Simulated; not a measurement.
# Infrared lines of WN₂

WN₂, hexagonal, space group P6̄m2 (No. 187), with a = 2.878 Å and c = 3.867 Å. Zone-centre modes computed with LDA by linear response (a plane-wave cutoff of 420 eV and 12 × 12 × 8 k-points), at the computed lattice constants. Each line is drawn with a width of 12 cm⁻¹, chosen for the plot; the lines are those of transverse modes, and the longitudinal ones of polar modes lie higher.

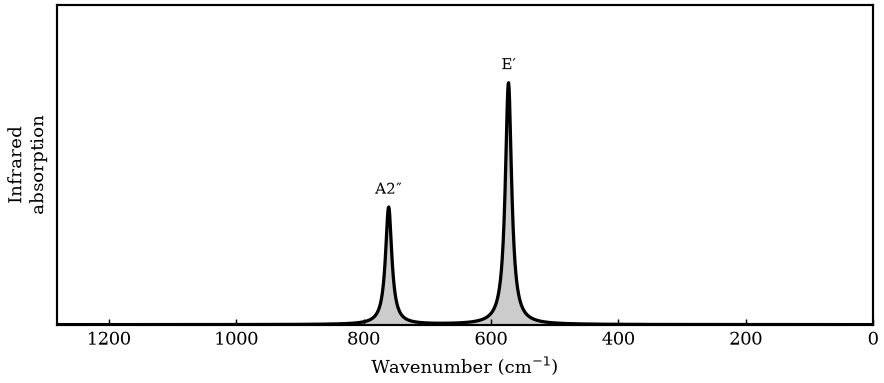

Of the 9 modes at the zone centre three are acoustic. The other 6 lie at four frequencies. The strongest infrared line is the E′ one at 572.4 cm⁻¹.

The run says nothing on whether this crystal structure is the stable one.

Run time: 68 s on 2 threads of Arm Neoverse V2, shared host (DFPT phonons, LDA, WN2, 3 atoms, k-mesh 12×12×8, cutoff 420 eV).
